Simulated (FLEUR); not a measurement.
# Energy mapping worked by hand: Fe3Ge

Aim: get Heisenberg couplings of Fe3Ge from the energies of collinear orders, with pencil and paper, and test them on an order left out of the fit.

Main program and level: FLEUR MaX-R8.1; PBE; all-electron FLAPW, Dirac cores, scalar-relativistic bands.

## (1) The structure

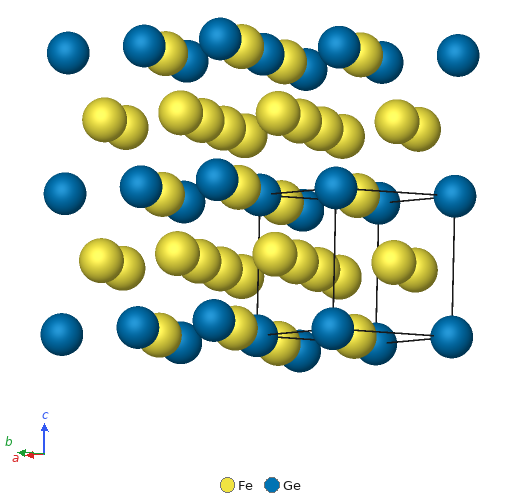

Start, viewed from a free direction; iron yellow, germanium blue. 2×2×2 cells are drawn. Some periodic images of atoms are drawn too.

The cell comes from a database of computed structures and need not be the stable phase.

## (2) The parallel order

All energies count from this run.

inpgen writes inp.xml from crystal.txt; cutoffs, mixing, functional, smearing and local orbitals are then set in the file. The k list default-1 (kpts.xml, not shown) is a Γ-centred 8×8×8 mesh; where the ranks do not divide the number of points, some are split in two of half the weight.

The input, inp.xml:

```
<?xml version="1.0" encoding="UTF-8" standalone="no"?>
<fleurInput fleurInputVersion="0.39">
   <comment>
      Fe3Ge
   </comment>
   <calculationSetup>
      <cutoffs Kmax="3.6" Gmax="10.8" GmaxXC="10.8" numbands="0"/>
      <scfLoop itmax="90" minDistance="0.00002" maxIterBroyd="15" imix="Anderson" alpha="0.05" precondParam="0.0" spinf="2.0" sdNocoIR="T"/>
      <coreElectrons ctail="T" frcor="F" kcrel="0" coretail_lmax="0"/>
      <xcFunctional name="pbe" relativisticCorrections="F"/>
      <magnetism jspins="2"/>
      <soc l_soc="F" theta="0.0" phi="0.0" spav="F"/>
      <expertModes spex="0" secvar="F"/>
      <geometryOptimization l_f="F" forcealpha="1.0" forcemix="BFGS" epsdisp="0.00001" epsforce="0.00001"/>
      <ldaU l_linMix="F" mixParam="0.05" spinf="1.0"/>
   </calculationSetup>
   <cell>
      <bzIntegration valenceElectrons="62.0" mode="hist" fermiSmearingEnergy="0.00183747">
         <kPointListSelection listName="default-1"/>
         <xi:include xmlns:xi="http://www.w3.org/2001/XInclude" href="kpts.xml"> </xi:include>
      </bzIntegration>
      <xi:include xmlns:xi="http://www.w3.org/2001/XInclude" href="sym.xml"> </xi:include>
      <bulkLattice scale="1.0">
         <bravaisMatrix>
            <row-1>    6.9173434617558840     0.0000000000000000     0.0000000000000000</row-1>
            <row-2>    0.0000000000000000     6.9173434617558840     0.0000000000000000</row-2>
            <row-3>    0.0000000000000000     0.0000000000000000     6.9173434617558840</row-3>
         </bravaisMatrix>
      </bulkLattice>
   </cell>
   <atomSpecies>
      <species name="Iron (Fe) 2.800" element="Fe" atomicNumber="26">
         <mtSphere radius="2.38" gridPoints="787" logIncrement="0.016"/>
         <atomicCutoffs lmax="8" lnonsphr="6"/>
         <electronConfig flipSpins="F">
            <coreConfig>(1s1/2) (2s1/2) (2p1/2) (2p3/2)</coreConfig>
            <valenceConfig>(3s1/2) (3p1/2) (3p3/2) (4s1/2) (3d3/2) (3d5/2)</valenceConfig>
            <stateOccupation state="(3d3/2)" spinUp="1.4" spinDown="1.0"/>
            <stateOccupation state="(3d5/2)" spinUp="3.0" spinDown="0.6"/>
         </electronConfig>
         <energyParameters s="4" p="4" d="3" f="4"/>
         <lo type="SCLO" l="0" n="3" eDeriv="0"/>
         <lo type="SCLO" l="1" n="3" eDeriv="0"/>
      </species>
      <species name="Germanium (Ge)" element="Ge" atomicNumber="32">
         <mtSphere radius="2.38" gridPoints="787" logIncrement="0.016"/>
         <atomicCutoffs lmax="8" lnonsphr="6"/>
         <electronConfig flipSpins="F">
            <coreConfig>(1s1/2) (2s1/2) (2p1/2) (2p3/2) (3s1/2) (3p1/2) (3p3/2)</coreConfig>
            <valenceConfig>(4s1/2) (3d3/2) (3d5/2) (4p1/2) (4p3/2)</valenceConfig>
            <stateOccupation state="(4p1/2)" spinUp="0.333333" spinDown="0.333333"/>
            <stateOccupation state="(4p3/2)" spinUp="0.666667" spinDown="0.666667"/>
         </electronConfig>
         <energyParameters s="4" p="4" d="3" f="4"/>
      </species>
   </atomSpecies>
   <atomGroups>
      <atomGroup species="Iron (Fe) 2.800">
         <relPos label="                   1">.0000000000 1.000/2.000 1.000/2.000</relPos>
         <relPos label="                   2">1.000/2.000 1.000/2.000 .0000000000</relPos>
         <relPos label="                   3">1.000/2.000 .0000000000 1.000/2.000</relPos>
         <force calculate="T" relaxXYZ="TTT"/>
      </atomGroup>
      <atomGroup species="Germanium (Ge)">
         <relPos label="                   4">.0000000000 .0000000000 .0000000000</relPos>
         <force calculate="T" relaxXYZ="TTT"/>
      </atomGroup>
   </atomGroups>
   <output dos="F" band="F" slice="F">
      <bandDOS minEnergy="-.5*Htr" maxEnergy="0.5*Htr" sigma="0.015" storeEVData="T"/>
      <plotting iplot="0" polar="F">
         <plot TwoD="T" vec1="  1.0  0.0  0.0" vec2="  0.0  1.0  0.0" vec3="  0.0  0.0  1.0" zero="  0.0  0.0  0.0" file="plot"/>
      </plotting>
      <moessbauerParams electricFieldGradient="F" isomerShift="F" coreHyperfine="F" valenceHyperfine="F"/>
   </output>
</fleurInput>
```

The input, crystal.txt:

```
Fe3Ge
&input film=F cartesian=F /
3.66050052000  0.00000000000  0.00000000000
0.00000000000  3.66050052000  0.00000000000
0.00000000000  0.00000000000  3.66050052000
1.8897261246
1.0 1.0 1.0

4
26 0.00000000000  0.50000000000  0.50000000000 : 2.800
26 0.50000000000  0.50000000000  0.00000000000 : 2.800
26 0.50000000000  0.00000000000  0.50000000000 : 2.800
32 0.00000000000  0.00000000000  0.00000000000

&kpt div1=8 div2=8 div3=8 gamma=T /
```

Started as:

```bash
> OMP_NUM_THREADS=1 inpgen -f crystal.txt > inpgen.log  # inp.xml is then edited as shown
> OMP_NUM_THREADS=1 mpirun -n 4 fleur_MPI > fleur.log
```

What it wrote:

```text
Welcome to FLEUR        (www.flapw.de)
      MaX-Release 8.1          (www.max-centre.eu)

 ========== k-point set info ==========
 Selected k-point list: default-1
 k-point list type: mesh
 0 x 0 x 0
 Number of k points: 36

 [... set-up left out ...]
 Iteration:     1   Distance:      11.83882571 me/bohr^3
 Iteration:     2   Distance:      11.31961094 me/bohr^3
 Iteration:     3   Distance:       7.11660825 me/bohr^3
 Iteration:     4   Distance:       4.30441898 me/bohr^3
 Iteration:     5   Distance:       3.85585661 me/bohr^3
[...]
<sumOfEigenvalues value="    -3408.2867696126">
               <coreElectrons value="-3365.1005120586"/>
               <valenceElectrons value="-43.1862575540"/>
            </sumOfEigenvalues>
         [... left out ...]
            <freeEnergy value="-5917.5017112872"/>
            <extrapolationTo0K value="-5917.5013203355"/>
         </totalEnergy>
         <densityConvergence units="me/bohr^3">
            <chargeDensity spin="1" distance="0.0000059940"/>
            <chargeDensity spin="2" distance="0.0000157644"/>
            <overallChargeDensity distance="0.0000153640"/>
            <spinDensity distance="0.0000182438"/>
         </densityConvergence>
      </iteration>
```

The job ended after 19 s (4 MPI ranks of Intel Xeon 6975P-C (Granite Rapids), shared host; peak memory 0.23 GiB).

Spin moment in the muffin-tin sphere by atom:

| atom | spin moment in the muffin-tin sphere (μB) |
| --- | --- |
| Fe1 | 2.27 |
| Fe2 | 2.27 |
| Fe3 | 2.27 |
| Ge4 | -0.14 |

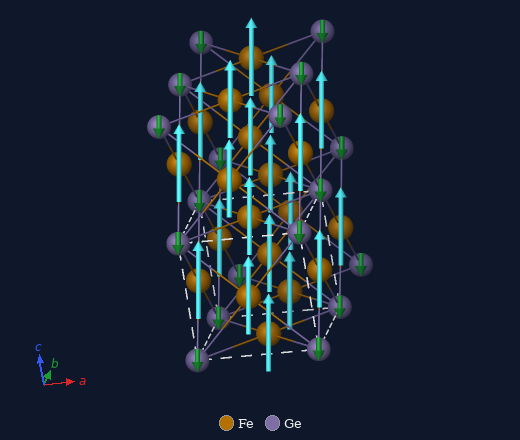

Spin moment in the muffin-tin sphere as arrows, the longest 2.27 μB. Up and down stand for the sign. Arrows give size and sign along the axis of quantisation, drawn up and down the page. Each arrow also spans its atom, so small moments look longer than they are. The two directions have two colours. 1×2×2 cells are drawn. Some periodic images of atoms are drawn too.

Numbers from this step:

```
free energy                                                       : -161023.4247 eV
program's band gap on this mesh (in a metal only a level spacing) : 0.02024 eV
magnetization                                                     : 6.567 μB
final state                                                       : ferromagnetic, with opposed induced moments
```

After 23 cycles the largest moment stands at 2.27 μB.

## (3) The orders used for the fit

The other orders were run with the same settings, on meshes that hold the same points. Free energies are divided by the number of Fe atoms; q is in fractions of the reciprocal vectors of the first run's cell.

| order | atoms | mesh | free energy (eV) | eV per Fe | largest moment (μB) |
| --- | --- | --- | --- | --- | --- |
| F +++ | 4 | 8×8×8 | -161023.4247 | -53674.4749 | 2.27 |
| AF q=(0,0,1/2) +-+--+ | 8 | 8×8×4 | -322045.6266 | -53674.2711 | 2.13 |

## (4) Counting neighbours

With E = −Σ J e_i·e_j over ordered pairs of unit vectors, turning a neighbour from parallel to opposed costs 2J a Fe atom. So an order lies 2 Σ n J over the parallel one, n being the opposed neighbours in each shell.

| shell | distance (Å) | neighbours | opposed in AF q=(0,0,1/2) +-+--+ | opposed in AF q=(1/2,1/2,1/2) +-+-+- |
| --- | --- | --- | --- | --- |
| J1 | 2.59 | 8 | 5.33333 | 4 |
| J2 | 3.66 | 6 | 2 | 6 |

Only J1 is kept.

## (5) Solving

```
2 × 5.33333 × J1 = +203.8 meV    (AF q=(0,0,1/2) +-+--+)
J1 = +19.11 meV
```

## (6) The test

The couplings now give the orders that were left out:

```
2 × 4 × (+19.11) = +152.9 meV    (AF q=(1/2,1/2,1/2) +-+-+-)
```

The runs themselves:

| order | atoms | mesh | free energy (eV) | eV per Fe | largest moment (μB) | over the parallel order (meV) | foretold (meV) |
| --- | --- | --- | --- | --- | --- | --- | --- |
| AF q=(1/2,1/2,1/2) +-+-+- | 8 | 4×8×8 | -322045.9910 | -53674.3318 | 2.10 | +143.1 | +152.9 |

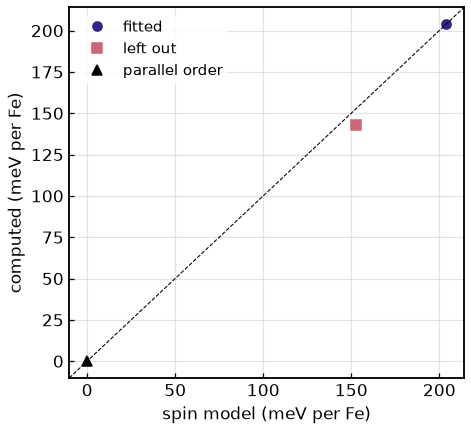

Computed energies of the orders against the model; the dashed line marks agreement.

## (7) Mean-field temperature

```
gain of F +++ over disorder = (8 − 2 × 0) × (+19.11) = 152.9 meV
T = 2 × 152.9 / (3 × 0.08617) = 1183 K
```

## (8) Outcome

| Quantity | Value |
| --- | --- |
| effective coupling of the reversed pairs, counted on J1 (Fe–Fe at 2.59 Å) | 19.1 meV |
| largest miss on the orders left out | 9.8 meV |
| mean-field ordering temperature | 1183 K |

**Reading.** The model misses the order left out by 9.8 meV, 4.8 % of the largest distance from the parallel order, so it holds on this test. The largest moments of the orders differ by 7.5 % of the greatest. One difference fixes one number: it sums all reversed shells and need not be the coupling of the nearest one, even in sign. Mean field overstates the temperature of the model, and classical spins understate it for small quantum spins, by up to the factor (S+1)/S.

[Logs and program files are shortened in this print: banners, set-up blocks, solver, clock and traceback lines can be left out without a mark of their own.]

[Logs are printed without paths, hosts, clocks, repeated set-up lines and the standing remarks that a program may print on its own settings, such as how far it seeks lower states.]

[Hosts, paths, dates, database ids (printed as entryN), source tags and the programs' standing remarks are cut or masked in the printed files.]

[Where a cell is said to come from a database of computed structures, the database is the Materials Project.]
